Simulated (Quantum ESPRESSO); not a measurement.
# NiPSe3: parallel and opposed starts

A self-consistent run ends on one state, which hangs on the start. Several orders of NiPSe3 are started in Quantum ESPRESSO and their energies compared.

Calculated with Quantum ESPRESSO 7.5; PBEsol; plane waves with GBRV 1.5 PBEsol potentials, no spin-orbit coupling.

### 1. Starting point

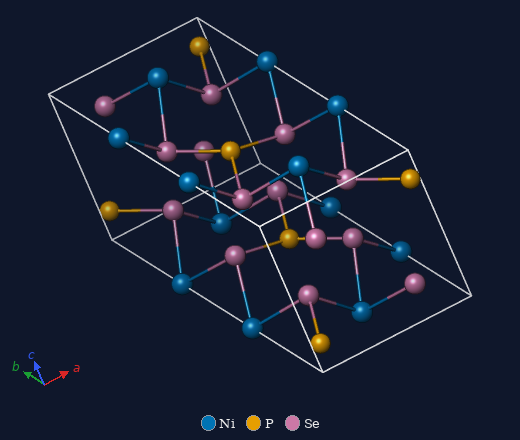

The cell as given, from a free direction (nickel blue, phosphorus orange, selenium pink). This picture shows the conventional cell, with its axes. Some periodic images of atoms are drawn too.

The cell comes from Materials Project 2023-11-01, a database of computed structures, and need not be the stable phase.

### 2. Start 1: ferro ++

The signs are those of the starting moments on the seeded atoms, the atoms that are given a moment.

Input file pw.in:

```
&CONTROL
  calculation = 'scf'
  prefix = 'pwscf'
  outdir = './tmp'
  pseudo_dir = './pseudo'
  disk_io = 'nowf'
/
&SYSTEM
  ibrav = 0
  celldm(1) = 8
  nat = 10
  ntyp = 3
  ecutwfc = 40
  ecutrho = 280
  nbnd = 57
  occupations = 'smearing'
  smearing = 'fd'
  degauss = 0.00367493
  nspin = 2
  starting_magnetization(1) = 0.1111
  starting_magnetization(2) = 0
  starting_magnetization(3) = 0
/
&ELECTRONS
  conv_thr = 2d-08
  electron_maxstep = 150
  mixing_beta = 0.3
/
ATOMIC_SPECIES
Ni     58.6934 ni_pbesol_v1.4.uspp.F.UPF
P      30.9738 p_pbesol_v1.5.uspp.F.UPF
Se     78.9710 se_pbesol_v1.uspp.F.UPF
CELL_PARAMETERS alat
   0.7275873130345   -1.2610132980997    0.0000000000000
   0.7275873130345    1.2610132980997    0.0000000000000
  -0.4836572129840    0.0000000000000    1.5644662278394
ATOMIC_POSITIONS crystal
Ni      0.3333510000    0.6666490000    0.0000000000
Ni      0.6666490000    0.3333510000    0.0000000000
P       0.9435870000    0.9435870000    0.8307960000
P       0.0564130000    0.0564130000    0.1692040000
Se      0.2815500000    0.2815500000    0.7688510000
Se      0.7184500000    0.7184500000    0.2311490000
Se      0.9227560000    0.5644540000    0.7689520000
Se      0.5644540000    0.9227560000    0.7689520000
Se      0.0772440000    0.4355460000    0.2310480000
Se      0.4355460000    0.0772440000    0.2310480000
K_POINTS automatic
4 4 4 0 0 0
```

Launch:

```sh
OMP_NUM_THREADS=1 mpirun -n 4 pw.x -nk 4 -in pw.in > pw.out
```

Output:

```text
Program PWSCF v.7.5 starts

     Message from routine setup:
     using ibrav=0 with symmetry is DISCOURAGED, use correct ibrav instead

     K-points division:     npool     =       4
     Subspace diagonalization in iterative solution of the eigenvalue problem:

     G-vector sticks info
     --------------------
     sticks:   dense  smooth     PW     G-vecs:    dense   smooth      PW
     Sum        2603    1503    451               116123    50317    8517

     Using Slab Decomposition

     bravais-lattice index     =            0
     lattice parameter (alat)  =       8.0000  a.u.
     unit-cell volume          =    1469.8429 (a.u.)^3
     number of atoms/cell      =           10
     number of atomic types    =            3
     number of electrons       =        82.00
     number of Kohn-Sham states=           57
     kinetic-energy cutoff     =      40.0000  Ry
     charge density cutoff     =     280.0000  Ry
     scf convergence threshold =      2.0E-08
     mixing beta               =       0.3000
     number of iterations used =            8  plain     mixing
     Exchange-correlation= SLA  PW   PSX  PSC
                           (   1   4  10   8   0   0   0)

     celldm(1)=   8.000000  celldm(2)=   0.000000  celldm(3)=   0.000000
     celldm(4)=   0.000000  celldm(5)=   0.000000  celldm(6)=   0.000000

     crystal axes: (cart. coord. in units of alat)
               a(1) = (   0.727587  -1.261013   0.000000 )
               a(2) = (   0.727587   1.261013   0.000000 )
               a(3) = (  -0.483657   0.000000   1.564466 )

     reciprocal axes: (cart. coord. in units 2 pi/alat)
               b(1) = (  0.687203 -0.396507  0.212450 )
               b(2) = (  0.687203  0.396507  0.212450 )
               b(3) = ( -0.000000  0.000000  0.639196 )

     PseudoPot. # 1 for Ni read from file:
     ni_pbesol_v1.4.uspp.F.UPF
     Pseudo is Ultrasoft + core correction, Zval = 18.0
     Generated by new atomic code, or converted to UPF format
     Using radial grid of  865 points,  6 beta functions with:
                l(1) =   0
                l(2) =   0
                l(3) =   1
                l(4) =   1
                l(5) =   2
                l(6) =   2
     Q(r) pseudized with 10 coefficients,  rinner =    0.980   0.980   0.980
                                                       0.980   0.980

     PseudoPot. # 2 for P  read from file:
     p_pbesol_v1.5.uspp.F.UPF
     Pseudo is Ultrasoft + core correction, Zval =  5.0
     Generated by new atomic code, or converted to UPF format
     Using radial grid of  903 points,  6 beta functions with:
                l(1) =   0
                l(2) =   0
                l(3) =   1
                l(4) =   1
                l(5) =   2
                l(6) =   2
     Q(r) pseudized with  8 coefficients,  rinner =    1.300   1.300   1.300
                                                       1.300   1.300

     PseudoPot. # 3 for Se read from file:
     se_pbesol_v1.uspp.F.UPF
     Pseudo is Ultrasoft + core correction, Zval =  6.0
     Generated by new atomic code, or converted to UPF format
     Using radial grid of  877 points,  6 beta functions with:
                l(1) =   0
                l(2) =   0
                l(3) =   1
                l(4) =   1
                l(5) =   2
                l(6) =   2
     Q(r) pseudized with  8 coefficients,  rinner =    1.300   1.300   1.300
                                                       1.300   1.300

     atomic species   valence    mass     pseudopotential
     Ni               18.00    58.69340     Ni( 1.00)
     P                 5.00    30.97380     P ( 1.00)
     Se                6.00    78.97100     Se( 1.00)

     Starting magnetic structure
     atomic species   magnetization
     Ni              0.111
     P               0.000
     Se              0.000

      4 Sym. Ops., with inversion, found

   Cartesian axes

     site n.     atom                  positions (alat units)
         1        Ni     tau(   1) = (   0.7275873   0.4202932   0.0000000  )
         2        Ni     tau(   2) = (   0.7275873  -0.4202932   0.0000000  )
         3        P      tau(   3) = (   0.9712634   0.0000000   1.2997523  )
         4        P      tau(   4) = (   0.0002540  -0.0000000   0.2647139  )
         5        Se     tau(   5) = (   0.0378441   0.0000000   1.2028414  )
         6        Se     tau(   6) = (   0.9336733   0.0000000   0.3616248  )
         7        Se     tau(   7) = (   0.7101659  -0.4518236   1.2029994  )
         8        Se     tau(   8) = (   0.7101659   0.4518236   1.2029994  )
         9        Se     tau(   9) = (   0.2613515   0.4518236   0.3614668  )
        10        Se     tau(  10) = (   0.2613515  -0.4518236   0.3614668  )

     number of k points=    24  Fermi-Dirac smearing, width (Ry)=  0.0037
                       cart. coord. in units 2pi/alat
        k(    1) = (   0.0000000   0.0000000   0.0000000), wk =   0.0156250
        k(    2) = (   0.0000000   0.0000000   0.1597989), wk =   0.0312500
        k(    3) = (   0.0000000   0.0000000  -0.3195978), wk =   0.0156250
        k(    4) = (   0.1718007   0.0991266   0.0531125), wk =   0.0625000
        k(    5) = (   0.1718007   0.0991266   0.2129114), wk =   0.0625000
        [... 19 further k-points ...]

     Dense  grid:   116123 G-vectors     FFT dimensions: (  64,  64,  72)

     Smooth grid:    50317 G-vectors     FFT dimensions: (  48,  48,  54)

     Check: negative core charge=   -0.000002
     Generating pointlists ...
     new r_m :   0.2437 (alat units)  1.9496 (a.u.) for type    1
     new r_m :   0.2184 (alat units)  1.7471 (a.u.) for type    2
     new r_m :   0.2189 (alat units)  1.7512 (a.u.) for type    3

     Initial potential from superposition of free atoms

     starting charge      77.9993, renormalised to      82.0000
     Starting wfcs are   58 randomized atomic wfcs

     Self-consistent Calculation

     iteration #  1     ecut=    40.00 Ry     beta= 0.30
     Davidson diagonalization with overlap
     ethr =  1.00E-02,  avg # of iterations =  4.7

     total energy              =    -956.72346835 Ry
     estimated scf accuracy    <      50.97534769 Ry

     total magnetization       =     2.62 Bohr mag/cell
     absolute magnetization    =     3.54 Bohr mag/cell

     iteration #  2     ecut=    40.00 Ry     beta= 0.30
     Davidson diagonalization with overlap
     ethr =  1.00E-02,  avg # of iterations =  3.0

     total energy              =    -976.79756927 Ry
     estimated scf accuracy    <      50.13988592 Ry

     total magnetization       =     0.22 Bohr mag/cell
     absolute magnetization    =     0.33 Bohr mag/cell

     iteration #  3     ecut=    40.00 Ry     beta= 0.30
     Davidson diagonalization with overlap
     ethr =  1.00E-02,  avg # of iterations =  2.0

     total energy              =    -975.76320207 Ry
     estimated scf accuracy    <      12.33244640 Ry

     total magnetization       =     0.27 Bohr mag/cell
     absolute magnetization    =     0.32 Bohr mag/cell

     [... further iterations left out ...]

     iteration # 21     ecut=    40.00 Ry     beta= 0.30
     Davidson diagonalization with overlap
     ethr =  3.50E-09,  avg # of iterations =  3.0

     total energy              =    -977.05009450 Ry
     estimated scf accuracy    <       0.00000067 Ry

     total magnetization       =     0.01 Bohr mag/cell
     absolute magnetization    =     0.01 Bohr mag/cell

     iteration # 22     ecut=    40.00 Ry     beta= 0.30
     Davidson diagonalization with overlap
     ethr =  8.22E-10,  avg # of iterations =  2.0

     total energy              =    -977.05009694 Ry
     estimated scf accuracy    <       0.00000090 Ry

     total magnetization       =     0.00 Bohr mag/cell
     absolute magnetization    =     0.01 Bohr mag/cell

     iteration # 23     ecut=    40.00 Ry     beta= 0.30
     Davidson diagonalization with overlap
     ethr =  8.22E-10,  avg # of iterations =  2.0

     total energy              =    -977.05009817 Ry
     estimated scf accuracy    <       0.00000014 Ry

     total magnetization       =     0.01 Bohr mag/cell
     absolute magnetization    =     0.01 Bohr mag/cell

     iteration # 24     ecut=    40.00 Ry     beta= 0.30
     Davidson diagonalization with overlap
     ethr =  1.65E-10,  avg # of iterations =  3.9

     Magnetic moment per site  (integrated on atomic sphere of radius R)
     atom   1 (R=0.244)  charge= 16.6316  magn=  0.0019
     atom   2 (R=0.244)  charge= 16.6316  magn=  0.0019
     atom   3 (R=0.218)  charge=  2.5263  magn= -0.0000
     atom   4 (R=0.218)  charge=  2.5263  magn= -0.0000
     atom   5 (R=0.219)  charge=  2.9664  magn=  0.0001
     atom   6 (R=0.219)  charge=  2.9664  magn=  0.0001
     atom   7 (R=0.219)  charge=  2.9664  magn=  0.0001
     atom   8 (R=0.219)  charge=  2.9664  magn=  0.0001
     atom   9 (R=0.219)  charge=  2.9664  magn=  0.0001
     atom  10 (R=0.219)  charge=  2.9664  magn=  0.0001

     End of self-consistent calculation

     [... lines left out ...]
     the Fermi energy is     7.0774 ev

!    total energy              =    -977.05009988 Ry
     estimated scf accuracy    <       0.00000002 Ry
     smearing contrib. (-TS)   =      -0.00368972 Ry
     internal energy E=F+TS    =    -977.04641016 Ry

     The total energy is F=E-TS. E is the sum of the following terms:
     one-electron contribution =    -804.59083711 Ry
     hartree contribution      =     434.69170258 Ry
     xc contribution           =    -258.44568859 Ry
     ewald contribution        =    -348.70158704 Ry

     total magnetization       =     0.01 Bohr mag/cell
     absolute magnetization    =     0.01 Bohr mag/cell

     convergence has been achieved in  24 iterations

=------------------------------------------------------------------------------=
   JOB DONE.
=------------------------------------------------------------------------------=
```

Elapsed: 4.7 min, on 4 MPI ranks of Arm Neoverse V1, shared host; peak memory 1.1 GiB; 19 min of CPU time.

Spin moment in the atom's sphere by atom:

| atom | spin moment in the atom's sphere (μB) |
| --- | --- |
| Ni1 | 0.0019 |
| Ni2 | 0.0019 |
| P3 | 0.0000 |
| P4 | 0.0000 |
| Se5 | 0.0001 |
| Se6 | 0.0001 |
| Se7 | 0.0001 |
| Se8 | 0.0001 |
| Se9 | 0.0001 |
| Se10 | 0.0001 |

Numbers from this step:

* smearing term TS: 0.05020 eV
* magnetization: 0.005 μB
* absolute magnetization: 0.006 μB
* final state: non-magnetic

### 3. Run 2, typed as antiferro +−

pw.in: that of step 2 with these lines changed.

```diff
@@ -11,6 +11,6 @@
   nat = 10
-  ntyp = 3
+  ntyp = 4
   ecutwfc = 40
   ecutrho = 280
-  nbnd = 57
+  nbnd = 55
   occupations = 'smearing'
@@ -20,4 +20,5 @@
   starting_magnetization(1) = 0.1111
-  starting_magnetization(2) = 0
+  starting_magnetization(2) = -0.1111
   starting_magnetization(3) = 0
+  starting_magnetization(4) = 0
 /
@@ -29,3 +30,4 @@
 ATOMIC_SPECIES
-Ni     58.6934 ni_pbesol_v1.4.uspp.F.UPF
+Ni1    58.6934 ni_pbesol_v1.4.uspp.F.UPF
+Ni2    58.6934 ni_pbesol_v1.4.uspp.F.UPF
 P      30.9738 p_pbesol_v1.5.uspp.F.UPF
@@ -37,4 +39,4 @@
 ATOMIC_POSITIONS crystal
-Ni      0.3333510000    0.6666490000    0.0000000000
-Ni      0.6666490000    0.3333510000    0.0000000000
+Ni1     0.3333510000    0.6666490000    0.0000000000
+Ni2     0.6666490000    0.3333510000    0.0000000000
 P       0.9435870000    0.9435870000    0.8307960000
```

Output:

```text
[banner, memory and clock lines left out]
Program PWSCF v.7.5 starts

     Message from routine setup:
     using ibrav=0 with symmetry is DISCOURAGED, use correct ibrav instead

     bravais-lattice index     =            0
     lattice parameter (alat)  =       8.0000  a.u.
     unit-cell volume          =    1469.8429 (a.u.)^3
     number of atoms/cell      =           10
     number of atomic types    =            4
     number of electrons       =        82.00
     number of Kohn-Sham states=           55
     kinetic-energy cutoff     =      40.0000  Ry
     charge density cutoff     =     280.0000  Ry
     scf convergence threshold =      2.0E-08
     mixing beta               =       0.3000
     number of iterations used =            8  plain     mixing
     Exchange-correlation= SLA  PW   PSX  PSC
                           (   1   4  10   8   0   0   0)

     celldm(1)=   8.000000  celldm(2)=   0.000000  celldm(3)=   0.000000
     celldm(4)=   0.000000  celldm(5)=   0.000000  celldm(6)=   0.000000

     crystal axes: (cart. coord. in units of alat)
               a(1) = (   0.727587  -1.261013   0.000000 )
               a(2) = (   0.727587   1.261013   0.000000 )
               a(3) = (  -0.483657   0.000000   1.564466 )

     reciprocal axes: (cart. coord. in units 2 pi/alat)
               b(1) = (  0.687203 -0.396507  0.212450 )
               b(2) = (  0.687203  0.396507  0.212450 )
               b(3) = ( -0.000000  0.000000  0.639196 )

     PseudoPot. # 1 for Ni read from file:
     ni_pbesol_v1.4.uspp.F.UPF
     Pseudo is Ultrasoft + core correction, Zval = 18.0

     PseudoPot. # 2 for Ni read from file:
     ni_pbesol_v1.4.uspp.F.UPF
     Pseudo is Ultrasoft + core correction, Zval = 18.0

     PseudoPot. # 3 for P  read from file:
     p_pbesol_v1.5.uspp.F.UPF
     Pseudo is Ultrasoft + core correction, Zval =  5.0

     PseudoPot. # 4 for Se read from file:
     se_pbesol_v1.uspp.F.UPF
     Pseudo is Ultrasoft + core correction, Zval =  6.0

     atomic species   valence    mass     pseudopotential
     Ni1              18.00    58.69340     Ni( 1.00)
     Ni2              18.00    58.69340     Ni( 1.00)
     P                 5.00    30.97380     P ( 1.00)
     Se                6.00    78.97100     Se( 1.00)

     Starting magnetic structure
     atomic species   magnetization
     Ni1             0.111
     Ni2            -0.111
     P               0.000
     Se              0.000

      2 Sym. Ops. (no inversion) found

   Cartesian axes

     site n.     atom                  positions (alat units)
         1        Ni1    tau(   1) = (   0.7275873   0.4202932   0.0000000  )
         2        Ni2    tau(   2) = (   0.7275873  -0.4202932   0.0000000  )
         3        P      tau(   3) = (   0.9712634   0.0000000   1.2997523  )
         4        P      tau(   4) = (   0.0002540  -0.0000000   0.2647139  )
         5        Se     tau(   5) = (   0.0378441   0.0000000   1.2028414  )
         6        Se     tau(   6) = (   0.9336733   0.0000000   0.3616248  )
         7        Se     tau(   7) = (   0.7101659  -0.4518236   1.2029994  )
         8        Se     tau(   8) = (   0.7101659   0.4518236   1.2029994  )
         9        Se     tau(   9) = (   0.2613515   0.4518236   0.3614668  )
        10        Se     tau(  10) = (   0.2613515  -0.4518236   0.3614668  )

     number of k points=    24  Fermi-Dirac smearing, width (Ry)=  0.0037
                       cart. coord. in units 2pi/alat
        k(    1) = (   0.0000000   0.0000000   0.0000000), wk =   0.0156250
        k(    2) = (   0.0000000   0.0000000   0.1597989), wk =   0.0312500
        k(    3) = (   0.0000000   0.0000000  -0.3195978), wk =   0.0156250
        k(    4) = (   0.1718007   0.0991266   0.0531125), wk =   0.0625000
        k(    5) = (   0.1718007   0.0991266   0.2129114), wk =   0.0625000
        [... 19 further k-points ...]

     Dense  grid:   116123 G-vectors     FFT dimensions: (  64,  64,  72)

     Smooth grid:    50317 G-vectors     FFT dimensions: (  48,  48,  54)

     Check: negative core charge=   -0.000002
     Generating pointlists ...
     new r_m :   0.2437 (alat units)  1.9496 (a.u.) for type    1
     new r_m :   0.2437 (alat units)  1.9496 (a.u.) for type    2
     new r_m :   0.2184 (alat units)  1.7471 (a.u.) for type    3
     new r_m :   0.2189 (alat units)  1.7512 (a.u.) for type    4

     Initial potential from superposition of free atoms

     starting charge      77.9993, renormalised to      82.0000
     Starting wfcs are   58 randomized atomic wfcs

     Self-consistent Calculation

     iteration #  1     ecut=    40.00 Ry     beta= 0.30
     Davidson diagonalization with overlap
     ethr =  1.00E-02,  avg # of iterations =  3.7

     total energy              =    -956.83466677 Ry
     estimated scf accuracy    <      50.69972799 Ry

     total magnetization       =    -0.01 Bohr mag/cell
     absolute magnetization    =     3.32 Bohr mag/cell

     iteration #  2     ecut=    40.00 Ry     beta= 0.30
     Davidson diagonalization with overlap
     ethr =  1.00E-02,  avg # of iterations =  3.0

     total energy              =    -976.80822374 Ry
     estimated scf accuracy    <      49.87745788 Ry

     total magnetization       =    -0.00 Bohr mag/cell
     absolute magnetization    =     0.30 Bohr mag/cell

     [... further iterations left out ...]

     iteration # 18     ecut=    40.00 Ry     beta= 0.30
     Davidson diagonalization with overlap
     ethr =  1.03E-09,  avg # of iterations =  4.0

     total energy              =    -977.05549412 Ry
     estimated scf accuracy    <       0.00000011 Ry

     total magnetization       =    -0.00 Bohr mag/cell
     absolute magnetization    =     2.38 Bohr mag/cell

     iteration # 19     ecut=    40.00 Ry     beta= 0.30
     Davidson diagonalization with overlap
     ethr =  1.36E-10,  avg # of iterations =  3.4

     Magnetic moment per site  (integrated on atomic sphere of radius R)
     atom   1 (R=0.244)  charge= 16.6111  magn=  0.8314
     atom   2 (R=0.244)  charge= 16.6112  magn= -0.8314
     atom   3 (R=0.218)  charge=  2.5237  magn=  0.0000
     atom   4 (R=0.218)  charge=  2.5237  magn=  0.0000
     atom   5 (R=0.219)  charge=  2.9723  magn= -0.0000
     atom   6 (R=0.219)  charge=  2.9723  magn= -0.0000
     atom   7 (R=0.219)  charge=  2.9720  magn=  0.0007
     atom   8 (R=0.219)  charge=  2.9720  magn= -0.0007
     atom   9 (R=0.219)  charge=  2.9720  magn= -0.0007
     atom  10 (R=0.219)  charge=  2.9720  magn=  0.0007

     End of self-consistent calculation

     [... lines left out ...]
     the Fermi energy is     7.0463 ev

!    total energy              =    -977.05549446 Ry
     estimated scf accuracy    <       0.00000001 Ry
     smearing contrib. (-TS)   =      -0.00118910 Ry
     internal energy E=F+TS    =    -977.05430536 Ry

     The total energy is F=E-TS. E is the sum of the following terms:
     one-electron contribution =    -804.13263345 Ry
     hartree contribution      =     434.27633162 Ry
     xc contribution           =    -258.49641648 Ry
     ewald contribution        =    -348.70158704 Ry

     total magnetization       =     0.00 Bohr mag/cell
     absolute magnetization    =     2.38 Bohr mag/cell

     convergence has been achieved in  19 iterations
```

The job ended after 3.7 min (4 MPI ranks; peak memory 1.2 GiB; 15 min of CPU time).

Spin moment in the atom's sphere by atom:

| atom | spin moment in the atom's sphere (μB) |
| --- | --- |
| Ni1 | 0.831 |
| Ni2 | -0.831 |
| P3 | 0.000 |
| P4 | 0.000 |
| Se5 | 0.000 |
| Se6 | 0.000 |
| Se7 | 0.001 |
| Se8 | -0.001 |
| Se9 | -0.001 |
| Se10 | 0.001 |

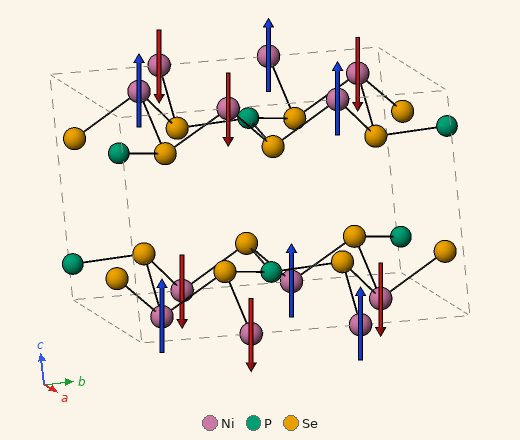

Spin moment in the atom's sphere as arrows, the longest 0.831 μB. Up and down stand for the sign. Arrows give size and sign along the axis of quantisation, drawn up and down the page. The two directions have two colours. Some periodic images of atoms are drawn too.

Read from the output:

| Item | Value |
| --- | --- |
| smearing term TS | 0.01618 eV |
| magnetization | 0 μB |
| absolute magnetization | 2.376 μB |
| final state | antiferromagnetic |

(Part 1 of 2 ends here.)

[Logs and program files are shortened in this print: banners, set-up blocks, solver, clock and traceback lines can be left out without a mark of their own.]

[Logs are printed without paths, hosts, clocks, repeated set-up lines and the standing remarks that a program may print on its own settings, such as how far it seeks lower states.]

[Hosts, paths, dates, database ids (printed as entryN), source tags and the programs' standing remarks are cut or masked in the printed files.]

[Where a cell is said to come from a database of computed structures, the database is the Materials Project.]
